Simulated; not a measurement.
# Which transitions make the dielectric constant of Ga₂O₃?

Ga₂O₃ in the monoclinic space group C2/m, with a = 12.214 Å, b = 3.037 Å, c = 5.798 Å and β = 103.8°. The program computed the response with LDA, from independent transitions between the bands, on a mesh of 8 × 8 × 4 k-points, with Gaussian lines of 0.17 eV full width. The field points along z.

All transitions between bands add to the electrons' share of the dielectric constant, ε∞, each weighted by the inverse of its energy.

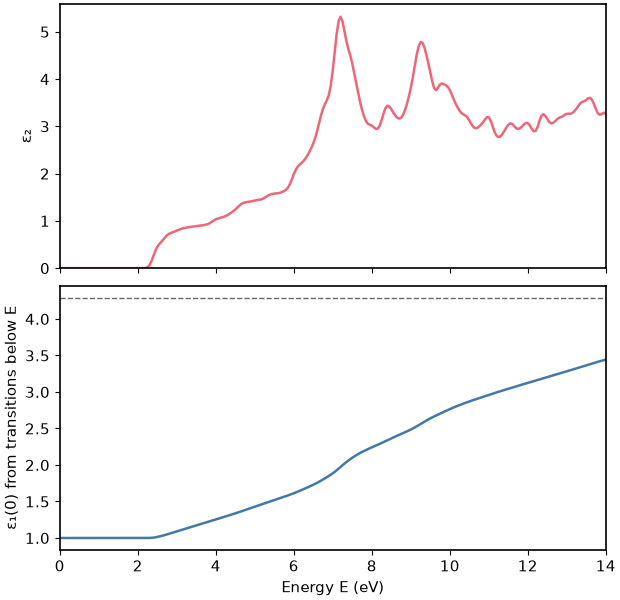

The lower curve adds up the transitions by ε₁(0) = 1 + (2/π) ∫ ε₂(E)/E dE, from zero to the energy on the axis. The dashed line marks where the run's own curve of ε₁ starts, 4.29. Half of what exceeds 1 is reached at 9.5 eV; transitions above 12 eV add 1.16. The integral ends at 3.44; the missing 0.84 belongs to transitions beyond the plot. Weighted with E instead of 1/E, the same integral counts electrons: up to 14 eV it comes to 6.9 electrons for each Ga₂O₃.

Without local fields ε∞ as a rule comes out larger than with them. Excitons are missing, so measured absorption is stronger near its onset. Since LDA tends to underestimate gaps, a measured ε∞ is probably lower.

Run time: 1.7 min on 4 threads of Intel Xeon Platinum 8259CL at 2.50GHz (Skylake/Cascade Lake), shared host (SCF and optical response, LDA, Ga2O3, 10 atoms, k-mesh 8×8×4, cutoff 420 eV, dense mesh 8×8×4).
